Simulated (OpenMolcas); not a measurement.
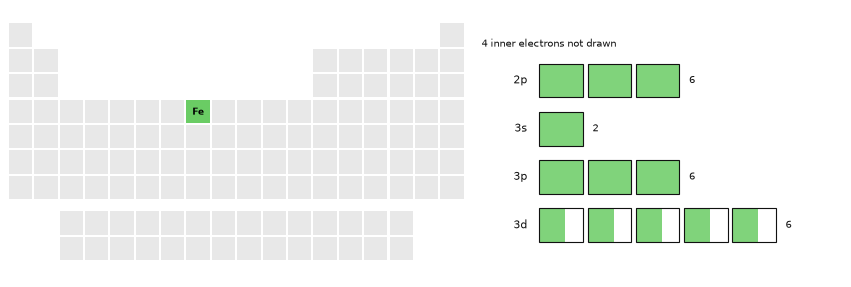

Left, the place of iron in the periodic table; right, the outer shells of the leading configuration of the lowest level: a box for each of the 2l + 1 orbitals, shaded by the share of the shell that is filled, with the electron count at the right.

# Run report: Fe²⁺, multiconfigurational calculation (part 1 of 2)

- system: Fe²⁺, among 5 point charges of −1.5 e at 2.05 Å, square pyramid (C4v), axial distortion 0.99, whose field is part of the energies.
- method: state-averaged CASSCF, active space 6 electrons in the shell 3d, basis ANO-RCC-VDZP, DKH2 scalar Hamiltonian, spin-orbit coupling by RASSI with atomic mean-field integrals (OpenMolcas)

**The input**
```
&GATEWAY
Coord
1

Fe 0.0 0.0 0.0
Basis=ANO-RCC-VDZP
Group=NoSym
NoMove
AngMom=0.0 0.0 0.0
AMFI
XField
5 Angstrom 0
2.050000 0.000000 0.000000 -1.500000
0.000000 2.050000 0.000000 -1.500000
-2.050000 0.000000 0.000000 -1.500000
0.000000 -2.050000 0.000000 -1.500000
0.000000 0.000000 2.029500 -1.500000
&SEWARD
&RASSCF
FileOrb=start.orb
Symmetry=1
Spin=5
nActEl=6 0 0
Inactive=9
Ras2=5
CIRoot=5 5 1
SDav=5
CIMx=300
Iter=120 100
PrWF=0.3
OrbListing=Nothing
MaxOrb=0
>>> COPY $Project.JobIph JOB001
&RASSCF
FileOrb=start.orb
Symmetry=1
Spin=3
nActEl=6 0 0
Inactive=9
Ras2=5
CIRoot=45 45 1
SDav=45
CIMx=300
Iter=120 100
PrWF=0.3
OrbListing=Nothing
MaxOrb=0
>>> COPY $Project.JobIph JOB002
&RASSCF
FileOrb=start.orb
Symmetry=1
Spin=1
nActEl=6 0 0
Inactive=9
Ras2=5
CIRoot=50 50 1
SDav=50
CIMx=300
Iter=120 100
PrWF=0.3
OrbListing=Nothing
MaxOrb=0
>>> COPY $Project.JobIph JOB003
&RASSI
NrOfJobIphs=3 5 45 50
1 2 3 4 5
1 2 3 4 5 6 7 8 9 10 11 12 13 14 15 16 17 18 19 20 21 22 23 24 25 26 27
28 29 30 31 32 33 34 35 36 37 38 39 40 41 42 43 44 45
1 2 3 4 5 6 7 8 9 10 11 12 13 14 15 16 17 18 19 20 21 22 23 24 25 26 27
28 29 30 31 32 33 34 35 36 37 38 39 40 41 42 43 44 45 46 47 48 49 50
IphNames
JOB001
JOB002
JOB003
EJob
SpinOrbit
DIPRint=1.0
SOCoupling=1000.0
Subsets=2
Property=9
'ANGMOM' 1 'ANGMOM' 2 'ANGMOM' 3 'MLTPL  1' 1 'MLTPL  1' 2 'MLTPL  1' 3
'AMFI' 1 'AMFI' 2 'AMFI' 3
SOProperty=3
'ANGMOM' 1 'ANGMOM' 2 'ANGMOM' 3
```

The file start.orb holds starting orbitals from an earlier step. A driver script formed the levels outside the program, from RASSI's spin-orbit matrix and the active-space energies, averaged over the components of each term or state.

Hardware: 1 CPU thread, shared host.

Command:
```bash
OMP_NUM_THREADS=1 MOLCAS_MEM=1689 MOLCAS_PROJECT=a pymolcas a.inp > a.log  # once for each step of the input, in one work folder
```

**The program's output (extracts)**
```
--- SEWARD ---
Basis set label: FE.ANO-RCC...5S4P2D1F.

      Electronic valence basis set:
      ------------------
      Associated Effective Charge  26.000000 au
      Associated Actual Charge     26.000000 au
      Nuclear Model: Point charge

      Shell  nPrim  nBasis  Cartesian Spherical Contaminant
         s      21       5        X
         p      15       4        X
         d      10       2                 X
         f       6       1                 X
                  Relativistic Douglas-Kroll-Hess integrals:
                    - DKH order of Hamiltonian: 2
                    - DKH order of Properties : 0
                  Atomic mean-field integrals
--- RASSCF ---
Wave function specifications:
      -----------------------------

      Number of closed shell electrons          18
      Number of electrons in active shells       6
      Max number of holes in RAS1 space          0
      Max nr of electrons in RAS3 space          0
      Number of inactive orbitals                9
      Number of active orbitals                  5
      Number of secondary orbitals              20
      Spin quantum number                      2.0
      State symmetry                             1
Orbital specifications:
      -----------------------

      Symmetry species                           1
                                                 a
      Frozen orbitals                            0
      Inactive orbitals                          9
      Active orbitals                            5
      RAS1 orbitals                              0
      RAS2 orbitals                              5
      RAS3 orbitals                              0
      Secondary orbitals                        20
      Deleted orbitals                           0
      Number of basis functions                 34
      Number of CSFs                             5
      Number of root(s) required                 5
      Iter CI   SX   CI       RASSCF       Energy    max ROT     max BLB   max BLB  Level Ln srch  Step   QN
          iter iter root      energy       change     param      element    value   shift minimum  type update
 Nr of preliminary CI iterations:   1
      Total energies have been shifted. Add                -1000.00 au
        1   1    8    0  -274.35832431    0.00E+00   9.28E-02   14  27 1  1.96E-01*  0.24   0.00    SX    NO
        2   1    9    0  -274.40536173   -4.70E-02* -5.36E-02    9  22 1  1.45E-01*  0.41   0.00    SX    NO
        3   1    8    0  -274.41773966   -1.24E-02* -2.50E-02    7  20 1 -7.17E-02*  0.30   0.00    SX    NO
        4   1    8    0  -274.42127882   -3.54E-03* -2.13E-02    9  22 1  4.40E-02*  0.36   0.00    SX    NO
        5   1    8    0  -274.42270816   -1.43E-03* -5.50E-03    7  20 1 -2.97E-02*  0.31   0.67    QN   YES
        6   1    7    0  -274.42345597   -7.48E-04*  8.77E-03   12  15 1 -4.17E-03*  0.33   1.21    QN   YES
        7   1    7    0  -274.42358964   -1.34E-04*  6.82E-03   12  25 1 -2.38E-03*  0.33   1.79    LS   YES
        8   1    7    0  -274.42362184   -3.22E-05* -2.69E-03    7  20 1  4.24E-03*  0.33   1.02    QN   YES
        9   1    7    0  -274.42364042   -1.86E-05* -7.81E-04    8  21 1  1.02E-03*  0.33   1.32    QN   YES
       10   1    6    0  -274.42364174   -1.32E-06* -5.45E-05   11  24 1  6.99E-05   0.33   1.03    QN   YES
       11   1    5    0  -274.42364176   -2.03E-08* -2.33E-05   13  26 1  2.84E-05   0.33   1.43    QN   YES
       12   1    4    0  -274.42364177   -2.44E-09   3.43E-06   12  16 1 -2.22E-06   0.33   1.01    QN   YES
      Convergence after 12 iterations
       13   1    4    0  -274.42364177   -1.86E-11   3.43E-06   12  19 1  9.97E-07   0.33   1.01    QN   YES
      Natural orbitals and occupation numbers for root  1
      sym 1:   1.000000   1.000000   2.000000   1.000000   1.000000
      Natural orbitals and occupation numbers for root  2
      sym 1:   1.000000   1.000000   1.000000   2.000000   1.000000
      Natural orbitals and occupation numbers for root  3
      sym 1:   1.000000   2.000000   1.000000   1.000000   1.000000
::    RASSCF root number  1 Total energy:  -1274.44314441
::    RASSCF root number  2 Total energy:  -1274.43268873
::    RASSCF root number  3 Total energy:  -1274.43268873
::    RASSCF root number  4 Total energy:  -1274.41422010
::    RASSCF root number  5 Total energy:  -1274.39546686
--- RASSCF ---
Wave function specifications:
      -----------------------------

      Number of closed shell electrons          18
      Number of electrons in active shells       6
      Max number of holes in RAS1 space          0
      Max nr of electrons in RAS3 space          0
      Number of inactive orbitals                9
      Number of active orbitals                  5
      Number of secondary orbitals              20
      Spin quantum number                      1.0
      State symmetry                             1
Orbital specifications:
      -----------------------

      Symmetry species                           1
                                                 a
      Frozen orbitals                            0
      Inactive orbitals                          9
      Active orbitals                            5
      RAS1 orbitals                              0
      RAS2 orbitals                              5
      RAS3 orbitals                              0
      Secondary orbitals                        20
      Deleted orbitals                           0
      Number of basis functions                 34
      Number of CSFs                            45
      Number of root(s) required                45
      Iter CI   SX   CI       RASSCF       Energy    max ROT     max BLB   max BLB  Level Ln srch  Step   QN
          iter iter root      energy       change     param      element    value   shift minimum  type update
 Nr of preliminary CI iterations:   1
      Total energies have been shifted. Add                -1000.00 au
        1   1    8    0  -274.27057975    0.00E+00  -1.08E-02   14  27 1 -2.16E-02*  0.32   0.00    SX    NO
        2   1    8    0  -274.27125223   -6.72E-04* -4.45E-03    7  22 1 -2.20E-02*  0.30   0.00    SX    NO
        3   1    8    0  -274.27139089   -1.39E-04* -3.57E-03    7  22 1  9.52E-03*  0.31   0.00    SX    NO
        4   1    7    0  -274.27144657   -5.57E-05*  2.29E-03    7  22 1 -7.96E-03*  0.30   0.00    SX    NO
        5   1    7    0  -274.27147100   -2.44E-05*  9.23E-04    7  22 1  5.01E-03*  0.31   0.60    LS   YES
        6   1    6    0  -274.27149177   -2.08E-05*  5.32E-04   12  15 1 -3.21E-04*  0.30   1.00    QN   YES
        7   1    6    0  -274.27149234   -5.66E-07*  7.61E-04   12  15 1 -1.94E-04*  0.30   2.43    LS   YES
        8   1    6    0  -274.27149264   -3.01E-07*  6.42E-05    7  22 1  1.21E-04*  0.30   1.00    QN   YES
        9   1    5    0  -274.27149267   -3.56E-08*  4.90E-05    7  22 1  4.89E-05   0.30   1.51    QN   YES
       10   1    4    0  -274.27149268   -5.08E-09  -6.92E-06   12  16 1  3.67E-06   0.30   1.02    QN   YES
      Convergence after 10 iterations
       11   1    4    0  -274.27149268   -5.12E-11  -6.92E-06   12  16 1  1.45E-06   0.30   1.02    QN   YES
      Natural orbitals and occupation numbers for root  1
      sym 1:   1.802196   1.914456   1.000104   1.000104   0.283139
      Natural orbitals and occupation numbers for root  2
      sym 1:   1.814154   0.993282   1.063731   1.827821   0.301013
      Natural orbitals and occupation numbers for root  3
      sym 1:   0.993282   1.814154   1.827821   1.063731   0.301013
::    RASSCF root number  1 Total energy:  -1274.34015809
::    RASSCF root number  2 Total energy:  -1274.33900615
::    RASSCF root number  3 Total energy:  -1274.33900615
::    RASSCF root number  4 Total energy:  -1274.33384679
::    RASSCF root number  5 Total energy:  -1274.33381838
::    RASSCF root number  6 Total energy:  -1274.33358515
::    RASSCF root number  7 Total energy:  -1274.33358515
::    RASSCF root number  8 Total energy:  -1274.32691845
::    RASSCF root number  9 Total energy:  -1274.32658890
::    RASSCF root number 10 Total energy:  -1274.32658890
::    RASSCF root number 11 Total energy:  -1274.32535600
::    RASSCF root number 12 Total energy:  -1274.32142794
::    RASSCF root number 13 Total energy:  -1274.31938562
::    RASSCF root number 14 Total energy:  -1274.31938562
::    RASSCF root number 15 Total energy:  -1274.31581595
::    RASSCF root number 16 Total energy:  -1274.31546759
::    RASSCF root number 17 Total energy:  -1274.31546759
::    RASSCF root number 18 Total energy:  -1274.31312493
::    RASSCF root number 19 Total energy:  -1274.30593256
::    RASSCF root number 20 Total energy:  -1274.30485481
::    RASSCF root number 21 Total energy:  -1274.30485481
::    RASSCF root number 22 Total energy:  -1274.30330317
::    RASSCF root number 23 Total energy:  -1274.29907286
::    RASSCF root number 24 Total energy:  -1274.29879082
::    RASSCF root number 25 Total energy:  -1274.29879082
::    RASSCF root number 26 Total energy:  -1274.28867537
::    RASSCF root number 27 Total energy:  -1274.28715791
::    RASSCF root number 28 Total energy:  -1274.28715791
::    RASSCF root number 29 Total energy:  -1274.28676263
::    RASSCF root number 30 Total energy:  -1274.28547282
--- RASSCF ---
Wave function specifications:
      -----------------------------

      Number of closed shell electrons          18
      Number of electrons in active shells       6
      Max number of holes in RAS1 space          0
      Max nr of electrons in RAS3 space          0
      Number of inactive orbitals                9
      Number of active orbitals                  5
      Number of secondary orbitals              20
      Spin quantum number                      0.0
      State symmetry                             1
Orbital specifications:
      -----------------------

      Symmetry species                           1
                                                 a
      Frozen orbitals                            0
      Inactive orbitals                          9
      Active orbitals                            5
      RAS1 orbitals                              0
      RAS2 orbitals                              5
      RAS3 orbitals                              0
      Secondary orbitals                        20
      Deleted orbitals                           0
      Number of basis functions                 34
      Number of CSFs                            50
      Number of root(s) required                50
      Iter CI   SX   CI       RASSCF       Energy    max ROT     max BLB   max BLB  Level Ln srch  Step   QN
          iter iter root      energy       change     param      element    value   shift minimum  type update
 Nr of preliminary CI iterations:   1
      Total energies have been shifted. Add                -1000.00 au
        1   1    8    0  -274.19587216    0.00E+00  -5.26E-03   14  27 1 -1.07E-02*  0.30   0.00    SX    NO
        2   1    8    0  -274.19603374   -1.62E-04*  2.19E-03    7  22 1 -1.12E-02*  0.29   0.00    SX    NO
        3   1    7    0  -274.19606871   -3.50E-05*  1.74E-03    7  22 1  5.16E-03*  0.30   0.00    SX    NO
        4   1    7    0  -274.19608355   -1.48E-05*  1.22E-03    7  22 1 -4.33E-03*  0.29   0.00    SX    NO
        5   1    7    0  -274.19609056   -7.01E-06*  5.00E-04    7  22 1  2.85E-03*  0.29   0.59    LS   YES
        6   1    6    0  -274.19609730   -6.75E-06*  1.65E-04    7  22 1 -1.02E-04*  0.29   1.00    QN   YES
        7   1    6    0  -274.19609741   -1.00E-07*  2.12E-04   12  15 1 -5.69E-05   0.29   2.29    LS   YES
        8   1    5    0  -274.19609745   -4.65E-08*  1.85E-05    7  22 1  5.18E-05   0.29   1.00    QN   YES
        9   1    5    0  -274.19609746   -6.14E-09   1.65E-05    7  22 1  1.96E-05   0.29   1.55    QN   YES
      Convergence after  9 iterations
       10   1    5    0  -274.19609746   -1.01E-09   1.65E-05   12  16 1  1.46E-06   0.29   1.55    QN   YES
      Natural orbitals and occupation numbers for root  1
      sym 1:   1.963445   1.439555   1.007310   1.007310   0.582381
      Natural orbitals and occupation numbers for root  2
      sym 1:   1.983388   1.310567   1.001491   1.001491   0.703062
      Natural orbitals and occupation numbers for root  3
      sym 1:   0.980140   1.682463   1.771025   1.207746   0.358626
::    RASSCF root number  1 Total energy:  -1274.29378632
::    RASSCF root number  2 Total energy:  -1274.29314179
::    RASSCF root number  3 Total energy:  -1274.29095408
::    RASSCF root number  4 Total energy:  -1274.29095408
::    RASSCF root number  5 Total energy:  -1274.28849126
::    RASSCF root number  6 Total energy:  -1274.28054126
::    RASSCF root number  7 Total energy:  -1274.28054126
::    RASSCF root number  8 Total energy:  -1274.27967153
::    RASSCF root number  9 Total energy:  -1274.27901558
::    RASSCF root number 10 Total energy:  -1274.27808502
::    RASSCF root number 11 Total energy:  -1274.27741178
::    RASSCF root number 12 Total energy:  -1274.27740163
::    RASSCF root number 13 Total energy:  -1274.27740163
::    RASSCF root number 14 Total energy:  -1274.26560577
::    RASSCF root number 15 Total energy:  -1274.26251165
::    RASSCF root number 16 Total energy:  -1274.26203481
::    RASSCF root number 17 Total energy:  -1274.26203481
::    RASSCF root number 18 Total energy:  -1274.26192750
::    RASSCF root number 19 Total energy:  -1274.25811777
::    RASSCF root number 20 Total energy:  -1274.25749986
::    RASSCF root number 21 Total energy:  -1274.25749986
::    RASSCF root number 22 Total energy:  -1274.25635445
::    RASSCF root number 23 Total energy:  -1274.25085466
::    RASSCF root number 24 Total energy:  -1274.24445604
::    RASSCF root number 25 Total energy:  -1274.23695214
::    RASSCF root number 26 Total energy:  -1274.22804266
::    RASSCF root number 27 Total energy:  -1274.22804266
::    RASSCF root number 28 Total energy:  -1274.21827829
::    RASSCF root number 29 Total energy:  -1274.21827829
::    RASSCF root number 30 Total energy:  -1274.20979548
```

(Continued in part 2.) Outcome of the run: converged.

The OpenMolcas run behind this took 25 s of wall time on one thread (processor not recorded).
